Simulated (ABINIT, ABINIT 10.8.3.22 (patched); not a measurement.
# How the form of the self-energy moves the gap of Na2H6Pt (Fm-3m)

Wanted: the gap of Na2H6Pt (Fm-3m) under several approximations, with cost.

Method: PBEsol and many-body steps on it, plane waves, in ABINIT 10.8.3.22 (patched build).

## Step 1: Starting point

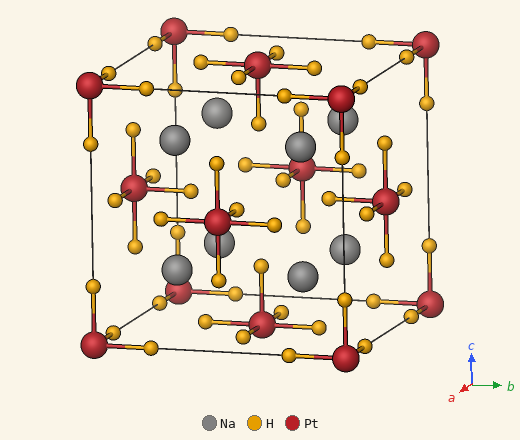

The cell as given, slightly off an axis (sodium grey, hydrogen orange, platinum red). This picture shows the conventional cell, with its axes. Some periodic images of atoms are drawn too.

The cell and positions are those that the Materials Project relaxed with its own functionals (PBE, PBE+U or r2SCAN), kept fixed. Spin-orbit coupling is left out unless a step names it.

## Step 2: Empty states on the mesh, 2×2×2 mesh, 101 bands

This step: ABINIT 10.8.3.22 (patched build); DFT, PBEsol, plane waves, norm-conserving pseudopotentials.

The sums over transitions need many empty states on a uniform mesh; this step solves for them.

File run.abi:

```
acell 3*1.0 Angstrom
rprim 
  0.000000000000 3.629315950000 3.629315950000
  3.629315950000 0.000000000000 3.629315950000
  3.629315950000 3.629315950000 0.000000000000
ntypat 3
znucl 11 1 78
natom 9
typat 1 1 2 2 2 2 2 2 3
xred 
  0.750000000000 0.750000000000 0.750000000000
  0.250000000000 0.250000000000 0.250000000000
  0.774464350000 0.774464350000 0.225535650000
  0.225535650000 0.774464350000 0.225535650000
  0.774464350000 0.225535650000 0.225535650000
  0.225535650000 0.225535650000 0.774464350000
  0.774464350000 0.225535650000 0.774464350000
  0.225535650000 0.774464350000 0.774464350000
  0.000000000000 0.000000000000 0.000000000000
pp_dirpath "pseudos"
pseudos "Na.upf, H.upf, Pt.upf"
ecut 38
ngkpt 2 2 2
nshiftk 1
shiftk 0 0 0
kptopt 1
chksymbreak 0
iscf -2
irdden 1
istwfk *1
nband 101
nbdbuf 8
tolwfr 1e-09
nstep 60
prtvol 0
indata_prefix "in"
outdata_prefix "out"
tmpdata_prefix "tmp"
```

Started as:

```
abinit run.abi > log
```

Numbers of over 12 decimals in the logs are rounded to 6 here.

Log:

```text
.Version 10.8.3.22 of ABINIT. v10.8.2 released Aug 2026.

 Symmetries : space group Fm -3 m (#225); Bravais cF (face-center cubic)
[... echo of the input left out ...]
== DATASET  1 ==================================================================
-   mpi_nproc: 1, omp_nthreads: -1 (-1 if OMP is not activated)

--- !DatasetInfo
iteration_state: {dtset: 1, }
dimensions: {natom: 9, nkpt: 3, mband: 101, nsppol: 1, nspinor: 1, nspden: 1, mpw: 7239, }
cutoff_energies: {ecut:  38.0, pawecutdg:  -1.0, }
[...]
1.50644    1.56064    1.58141    1.58141    1.58141    1.66370    1.66370    1.66943
   1.66943    1.66943    1.75041    1.75041    1.75041    1.81227    1.81227    1.81227
   1.81418    1.81418    1.83829    1.83829    1.83829
 prteigrs : prtvol=0 or 1, do not print more k-points.

== END DATASET(S) ==============================================================
================================================================================

 -outvars: echo values of variables after computation  --------
            nband         101
             nkpt           3
          spgroup         225
 [... the other variables as echoed above ...]

 Calculation completed.
```

Run time: 71 s. Hardware: 1 MPI rank of Arm Neoverse V1, shared host; peak memory 0.1 GiB.

Numbers from this step:

```
gap                                                           : 3.477 eV
k of the valence top                                          : 0.5, 0, 0
k of the conduction bottom                                    : 0.5, 0.5, 0
least direct gap                                              : 4.230 eV
k points computed                                             : 3
lowest point of the top converged band, above the valence top : 44.56 eV
```

On this mesh the gap is 3.477 eV.

The density comes from a self-consistent run that is not shown.

## Step 3: Screening, 2×2×2 mesh, 93 bands, screening to 122.5 eV

The RPA dielectric matrix is built and inverted for each q.

This step: RPA screening on PBEsol, plane waves, norm-conserving pseudopotentials.

run.abi: that of step 2 with these lines changed.

```diff
@@ -27,10 +27,11 @@
 chksymbreak 0
-iscf -2
-irdden 1
 istwfk *1
-nband 101
-nbdbuf 8
-tolwfr 1e-09
-nstep 60
-prtvol 0
+occopt 1
+irdwfk 1
+optdriver 3
+nband 93
+ecuteps 4.5
+inclvkb 2
+awtr 1
+symchi 1
 indata_prefix "in"
```

Started as:

```
abinit run.abi > log
```

Log:

```text
.Version 10.8.3.22 of ABINIT. v10.8.2 released Aug 2026.

 Symmetries : space group Fm -3 m (#225); Bravais cF (face-center cubic)
[... echo of the input left out ...]
== DATASET  1 ==================================================================
-   mpi_nproc: 1, omp_nthreads: -1 (-1 if OMP is not activated)

--- !DatasetInfo
iteration_state: {dtset: 1, }
dimensions: {natom: 9, nkpt: 3, mband: 93, nsppol: 1, nspinor: 1, nspden: 1, mpw: 7239, }
cutoff_energies: {ecut:  38.0, pawecutdg:  -1.0, }
electrons: {nelect:   4.20000000E+01, charge:   0.00000000E+00, occopt:   1.00000000E+00, tsmear:   1.00000000E-02, }

 SCREENING: Calculation of the susceptibility and dielectric matrices

 Based on a program developped by R.W. Godby, V. Olevano, G. Onida, and L. Reining.
 Incorporated in ABINIT by V. Olevano, G.-M. Rignanese, and M. Torrent.
.Using double precision arithmetic ; gwpc =  8

[... cell and pseudopotentials left out ...]
--------------------------------------------------------------------------------

 ==== K-mesh for the wavefunctions ====
 Number of points in the irreducible wedge :     3
[... list of points left out ...]
 Together with 48 symmetry operations and time-reversal symmetry
 yields     8 points in the full Brillouin Zone.

 ==== Q-mesh for the screening function ====
 Number of points in the irreducible wedge :     3
[... list of points left out ...]
 Together with 48 symmetry operations and time-reversal symmetry
 yields     8 points in the full Brillouin Zone.

 setmesh: FFT mesh size selected  =    36x   36x   36
          total number of points  =        46656

 vcoul_init : cutoff-mode = AUXILIARY_FUNCTION
 q-points for optical limit:   1
     1)      0.000010    0.000020    0.000030

- screening: taking advantage of time-reversal symmetry
- Maximum band index for partially occupied states nbvw = 21
- Remaining bands to be divided among processors   nbcw = 72
- Number of bands treated by each node ~72

 Number of electrons calculated from density =   42.0000; Expected =   42.0000
 average of density, n =  0.065095
 r_s =    1.5421
 omega_plasma =   24.6110 [eV]

 calculating chi0 at frequencies [eV] :
  1    0.000000E+00    0.000000E+00
  2    0.000000E+00    2.461103E+01

--------------------------------------------------------------------------------
  q-point number  1        q = ( 0.000000, 0.000000, 0.000000) [r.l.u.]
--------------------------------------------------------------------------------
[... chi0 elements left out ...]
 For q-point:  0.000010 0.000020 0.000030
  dielectric constant =   3.9094
  dielectric constant without local fields =   4.8767

  Average fulfillment of the sum rule on Im[epsilon] for q-point    1 :     46.47  [%]
[... wings left out ...]
  q-point number  2        q = ( 0.500000, 0.000000, 0.000000) [r.l.u.]
--------------------------------------------------------------------------------
[... chi0 elements left out ...]
  Average fulfillment of the sum rule on Im[epsilon] for q-point    2 :     53.09  [%]

 [... 1 further q-points ...]
```

Elapsed: 37 s, on 1 MPI rank; peak memory 0.43 GiB.

This step gave:

| Item | Value |
| --- | --- |
| ε∞ with local fields, on this mesh, along the program's q direction | 3.909 |
| the same without local fields | 4.877 |
| plasma frequency | 24.61 eV |
| plane waves in the screening matrix | 283 |

Local fields lower ε∞ by 20 %. On a Γ-centred mesh this coarse the value itself is usually too large, while a short band sum pulls it down.

## Step 4: G0W0, Godby-Needs plasmon pole

The self-energy is evaluated for the states that the input lists, and the levels follow from it, in one-shot runs by the linearised quasiparticle equation.

This step: G0W0 on PBEsol, plane waves, norm-conserving pseudopotentials.

run.abi: that of step 3 with these lines changed.

```diff
@@ -30,8 +30,19 @@
 irdwfk 1
-optdriver 3
+optdriver 4
 nband 93
+gwcalctyp 0
+ecutsigx 38
+symsigma 1
+nkptgw 3
+kptgw 
+  0.5000000000 0.0000000000 0.0000000000
+  0.5000000000 0.5000000000 0.0000000000
+  0.0000000000 0.0000000000 0.0000000000
+bdgw 
+  20 23
+  20 23
+  19 24
 ecuteps 4.5
-inclvkb 2
-awtr 1
-symchi 1
+irdscr 1
+ppmodel 1
 indata_prefix "in"
```

Started as:

```
abinit run.abi > log
```

Log:

```text
.Version 10.8.3.22 of ABINIT. v10.8.2 released Aug 2026.

 Symmetries : space group Fm -3 m (#225); Bravais cF (face-center cubic)
[... echo of the input left out ...]
== DATASET  1 ==================================================================
-   mpi_nproc: 1, omp_nthreads: -1 (-1 if OMP is not activated)

--- !DatasetInfo
iteration_state: {dtset: 1, }
dimensions: {natom: 9, nkpt: 3, mband: 93, nsppol: 1, nspinor: 1, nspden: 1, mpw: 7239, }
cutoff_energies: {ecut:  38.0, pawecutdg:  -1.0, }
electrons: {nelect:   4.20000000E+01, charge:   0.00000000E+00, occopt:   1.00000000E+00, tsmear:   1.00000000E-02, }

 SIGMA: Calculation of the GW corrections

 Based on a program developped by R.W. Godby, V. Olevano, G. Onida, and L. Reining.
 Incorporated in ABINIT by V. Olevano, G.-M. Rignanese, and M. Torrent.
.Using double precision arithmetic ; gwpc =  8

[... cell and pseudopotentials left out ...]
--------------------------------------------------------------------------------

 ==== K-mesh for the wavefunctions ====
 Number of points in the irreducible wedge :     3
[... list of points left out ...]
 Together with 48 symmetry operations and time-reversal symmetry
 yields     8 points in the full Brillouin Zone.

 ==== Q-mesh for screening function ====
 Number of points in the irreducible wedge :     3
[... list of points left out ...]
 Together with 48 symmetry operations and time-reversal symmetry
 yields     8 points in the full Brillouin Zone.

 vcoul_init : cutoff-mode = AUXILIARY_FUNCTION
 q-points for optical limit:   1
     1)      0.000010    0.000020    0.000030
 setmesh: FFT mesh size selected  =    54x   54x   54
          total number of points  =       157464

 Number of electrons calculated from density =   42.0000; Expected =   42.0000
 average of density, n =  0.065095
 r_s =    1.5421
 omega_plasma =   24.6110 [eV]

 === KS Band Gaps ===
  >>>> For spin  1
   Minimum direct gap =   4.2302 [eV], located at k-point      :   0.5000  0.5000  0.0000
   Fundamental gap    =   3.4770 [eV], Top of valence bands at :   0.5000  0.0000  0.0000
                                       Bottom of conduction at :   0.5000  0.5000  0.0000
 SIGMA fundamental parameters:
 PLASMON POLE MODEL  1
 number of plane-waves for SigmaX                 7239
 number of plane-waves for SigmaC and W            283
 number of plane-waves for wavefunctions          7239
 number of bands                                    93
 number of independent spin polarizations            1
 number of spinorial components                      1
 number of k-points in IBZ                           3
 number of q-points in IBZ                           3
 number of symmetry operations                      48
 number of k-points in BZ                            8
 number of q-points in BZ                            8
 number of frequencies for dSigma/dE                 9
 frequency step for dSigma/dE [eV]                0.25
 number of omega for Sigma on real axis              0
 max omega for Sigma on real axis  [eV]           0.00
 zcut for avoiding poles [eV]                     0.10

 EPSILON^-1 parameters (SCR file):
 dimension of the eps^-1 matrix on file            283
 dimension of the eps^-1 matrix used               283
 number of plane-waves for wavefunctions          7239
 number of bands                                    93
 number of q-points in IBZ                           3
 number of frequencies                               2
 number of real frequencies                          1
 number of imag frequencies                          1

 matrix elements of self-energy operator (all in [eV])

 Perturbative Calculation

--- !SelfEnergy_ee
iteration_state: {dtset: 1, }
kpoint     : [   0.500,    0.000,    0.000, ]
spin       : 1
KS_gap     :    5.764
QP_gap     :    8.170
Delta_QP_KS:    2.406
data: !SigmaeeData |
     Band     E0 <VxcDFT>   SigX SigC(E0)      Z dSigC/dE  Sig(E)    E-E0       E
       20   0.376 -12.057 -15.082   1.990   0.818  -0.222 -12.904  -0.848  -0.471
       21   0.376 -12.057 -15.082   1.990   0.818  -0.222 -12.904  -0.848  -0.471
       22   6.140 -13.082  -8.609  -2.597   0.830  -0.204 -11.524   1.558   7.698
       23   6.140 -13.082  -8.609  -2.597   0.830  -0.204 -11.524   1.558   7.698

--- !SelfEnergy_ee
iteration_state: {dtset: 1, }
kpoint     : [   0.500,    0.500,    0.000, ]
spin       : 1
KS_gap     :    4.230
QP_gap     :    6.503
Delta_QP_KS:    2.272
data: !SigmaeeData |
     Band     E0 <VxcDFT>   SigX SigC(E0)      Z dSigC/dE  Sig(E)    E-E0       E
       20  -0.377 -11.502 -14.676   2.023   0.817  -0.224 -12.443  -0.941  -1.318
       21  -0.377 -11.502 -14.676   2.023   0.817  -0.224 -12.443  -0.941  -1.318
[...]
--- !SelfEnergy_ee
iteration_state: {dtset: 1, }
kpoint     : [   0.000,    0.000,    0.000, ]
spin       : 1
KS_gap     :    6.027
QP_gap     :    8.151
Delta_QP_KS:    2.124
data: !SigmaeeData |
     Band     E0 <VxcDFT>   SigX SigC(E0)      Z dSigC/dE  Sig(E)    E-E0       E
[...]
22   6.208  -9.104  -4.455  -3.180   0.846  -0.182  -7.861   1.243   7.451
       23   7.740 -14.734  -9.766  -2.745   0.820  -0.219 -12.911   1.823   9.563
       24   7.740 -14.734  -9.766  -2.745   0.820  -0.219 -12.911   1.823   9.563

 New Fermi energy :        8.660341E-02 Ha ,    2.356599E+00 eV

 === QP Band Gaps ===
  >>>> For spin  1
   Minimum direct gap =   6.5026 [eV], located at k-point      :   0.5000  0.5000  0.0000
   Fundamental gap    =   5.6562 [eV], Top of valence bands at :   0.5000  0.0000  0.0000
                                       Bottom of conduction at :   0.5000  0.5000  0.0000

== END DATASET(S) ==============================================================
================================================================================

 -outvars: echo values of variables after computation  --------
           etotal      0.0000000000E+00
            nband          93
             nkpt           3
          spgroup         225
 [... the other variables as echoed above ...]

 Calculation completed.
```

It took 26 s on 1 MPI rank; peak memory 0.35 GiB.

Numbers from this step:

```yaml
g0w0_gap_on_the_points_computed: 5.656 eV
starting_gap_on_the_mesh: 3.477 eV
k_of_the_valence_top: 0.5, 0, 0
k_of_the_conduction_bottom: 0.5, 0.5, 0
z_at_the_valence_top: 0.818
z_at_the_conduction_bottom: 0.838
least_direct_g0w0_gap_on_the_computed_points: 6.503 eV
```

The gap on the mesh goes from 3.48 eV to 5.66 eV, a correction of +2.18 eV.

## Step 5: G0W0, Hybertsen-Louie plasmon pole

run.abi: that of step 4 with these lines changed.

```diff
@@ -46,3 +46,3 @@
 irdscr 1
-ppmodel 1
+ppmodel 2
 indata_prefix "in"
```

Started as:

```
abinit run.abi > log
```

Log:

```text
.Version 10.8.3.22 of ABINIT. v10.8.2 released Aug 2026.

 Symmetries : space group Fm -3 m (#225); Bravais cF (face-center cubic)
[... echo of the input left out ...]
== DATASET  1 ==================================================================
-   mpi_nproc: 1, omp_nthreads: -1 (-1 if OMP is not activated)

--- !DatasetInfo
iteration_state: {dtset: 1, }
dimensions: {natom: 9, nkpt: 3, mband: 93, nsppol: 1, nspinor: 1, nspden: 1, mpw: 7239, }
cutoff_energies: {ecut:  38.0, pawecutdg:  -1.0, }
electrons: {nelect:   4.20000000E+01, charge:   0.00000000E+00, occopt:   1.00000000E+00, tsmear:   1.00000000E-02, }

 SIGMA: Calculation of the GW corrections

 Based on a program developped by R.W. Godby, V. Olevano, G. Onida, and L. Reining.
 Incorporated in ABINIT by V. Olevano, G.-M. Rignanese, and M. Torrent.
.Using double precision arithmetic ; gwpc =  8

[... cell and pseudopotentials left out ...]
--------------------------------------------------------------------------------

 ==== K-mesh for the wavefunctions ====
 Number of points in the irreducible wedge :     3
[... list of points left out ...]
 Together with 48 symmetry operations and time-reversal symmetry
 yields     8 points in the full Brillouin Zone.

 ==== Q-mesh for screening function ====
 Number of points in the irreducible wedge :     3
[... list of points left out ...]
 Together with 48 symmetry operations and time-reversal symmetry
 yields     8 points in the full Brillouin Zone.

 vcoul_init : cutoff-mode = AUXILIARY_FUNCTION
 q-points for optical limit:   1
     1)      0.000010    0.000020    0.000030
 setmesh: FFT mesh size selected  =    54x   54x   54
          total number of points  =       157464

 Number of electrons calculated from density =   42.0000; Expected =   42.0000
[...]
Perturbative Calculation

--- !SelfEnergy_ee
iteration_state: {dtset: 1, }
kpoint     : [   0.500,    0.000,    0.000, ]
spin       : 1
KS_gap     :    5.764
QP_gap     :    8.505
Delta_QP_KS:    2.741
data: !SigmaeeData |
     Band     E0 <VxcDFT>   SigX SigC(E0)      Z dSigC/dE  Sig(E)    E-E0       E
       20   0.376 -12.057 -15.082   1.710   0.879  -0.138 -13.212  -1.156  -0.779
       21   0.376 -12.057 -15.082   1.710   0.879  -0.138 -13.212  -1.156  -0.779
       22   6.140 -13.082  -8.609  -2.689   0.888  -0.126 -11.496   1.586   7.726
[...]
--- !SelfEnergy_ee
iteration_state: {dtset: 1, }
kpoint     : [   0.500,    0.500,    0.000, ]
spin       : 1
KS_gap     :    4.230
QP_gap     :    6.885
Delta_QP_KS:    2.655
data: !SigmaeeData |
     Band     E0 <VxcDFT>   SigX SigC(E0)      Z dSigC/dE  Sig(E)    E-E0       E
[...]
--- !SelfEnergy_ee
iteration_state: {dtset: 1, }
kpoint     : [   0.000,    0.000,    0.000, ]
spin       : 1
KS_gap     :    6.027
QP_gap     :    8.505
Delta_QP_KS:    2.478
data: !SigmaeeData |
     Band     E0 <VxcDFT>   SigX SigC(E0)      Z dSigC/dE  Sig(E)    E-E0       E
[...]
23   7.740 -14.734  -9.766  -2.763   0.883  -0.132 -12.786   1.948   9.688
       24   7.740 -14.734  -9.766  -2.763   0.883  -0.132 -12.786   1.948   9.688

 New Fermi energy :        8.175509E-02 Ha ,    2.224669E+00 eV

 === QP Band Gaps ===
  >>>> For spin  1
   Minimum direct gap =   6.8849 [eV], located at k-point      :   0.5000  0.5000  0.0000
   Fundamental gap    =   6.0078 [eV], Top of valence bands at :   0.5000  0.0000  0.0000
                                       Bottom of conduction at :   0.5000  0.5000  0.0000

== END DATASET(S) ==============================================================
================================================================================

 -outvars: echo values of variables after computation  --------
           etotal      0.0000000000E+00
            nband          93
             nkpt           3
          spgroup         225
 [... the other variables as echoed above ...]

 Calculation completed.
```

Run time: 25 s. Hardware: 1 MPI rank; peak memory 0.36 GiB.

This step gave:

```yaml
g0w0_gap_on_the_points_computed: 6.008 eV
starting_gap_on_the_mesh: 3.477 eV
k_of_the_valence_top: 0.5, 0, 0
k_of_the_conduction_bottom: 0.5, 0.5, 0
z_at_the_valence_top: 0.879
z_at_the_conduction_bottom: 0.893
least_direct_g0w0_gap_on_the_computed_points: 6.885 eV
```

Against G0W0 in ABINIT (2×2×2 mesh, 93 bands, screening to 122.5 eV, Godby-Needs plasmon pole), the gap moves by +0.352 eV.

## Step 6: G0W0, von der Linden-Horsch plasmon pole

run.abi: that of step 5 with these lines changed.

```diff
@@ -46,3 +46,3 @@
 irdscr 1
-ppmodel 2
+ppmodel 3
 indata_prefix "in"
```

Started as:

```
abinit run.abi > log
```

Log:

```text
.Version 10.8.3.22 of ABINIT. v10.8.2 released Aug 2026.

 Symmetries : space group Fm -3 m (#225); Bravais cF (face-center cubic)
[... echo of the input left out ...]
== DATASET  1 ==================================================================
-   mpi_nproc: 1, omp_nthreads: -1 (-1 if OMP is not activated)

--- !DatasetInfo
iteration_state: {dtset: 1, }
dimensions: {natom: 9, nkpt: 3, mband: 93, nsppol: 1, nspinor: 1, nspden: 1, mpw: 7239, }
cutoff_energies: {ecut:  38.0, pawecutdg:  -1.0, }
[...]
Minimum direct gap =   6.7795 [eV], located at k-point      :   0.5000  0.5000  0.0000
   Fundamental gap    =   5.8972 [eV], Top of valence bands at :   0.5000  0.0000  0.0000
                                       Bottom of conduction at :   0.5000  0.5000  0.0000

== END DATASET(S) ==============================================================
================================================================================

 -outvars: echo values of variables after computation  --------
           etotal      0.0000000000E+00
            nband          93
             nkpt           3
          spgroup         225
 [... the other variables as echoed above ...]

 Calculation completed.
```

Elapsed: 13 s, on 1 MPI rank; peak memory 0.35 GiB.

This step gave:

```yaml
g0w0_gap_on_the_points_computed: 5.898 eV
starting_gap_on_the_mesh: 3.477 eV
k_of_the_valence_top: 0.5, 0, 0
k_of_the_conduction_bottom: 0.5, 0.5, 0
least_direct_g0w0_gap_on_the_computed_points: 6.78 eV
```

Against G0W0 in ABINIT (2×2×2 mesh, 93 bands, screening to 122.5 eV, Godby-Needs plasmon pole), the gap moves by +0.242 eV.

(Part 1 of 3 ends here.)

[Paths, hosts, dates, memory and timing lines, banners, echoed tables and standing remarks are left out of the program output.]

[Logs are printed without paths, hosts, clocks, repeated set-up lines and the standing remarks that a program may print on its own settings, such as how far it seeks lower states.]

[Runs of the session that timed out or met a known fault of the program may be left out.]

[Hosts, paths, dates, database ids (printed as entryN), source tags and the programs' standing remarks are cut or masked in the printed files.]

[G0W0 gaps are taken among the corrected bands and points alone; a level outside them can change the order at an edge.]

[Where the unnamed code stands beside ABINIT at settings called matched, ABINIT's density can come from a denser mesh and the files from another edition; pairs whose starting gaps differed by over 0.03 eV were left out, so agreement reads better than it is.]
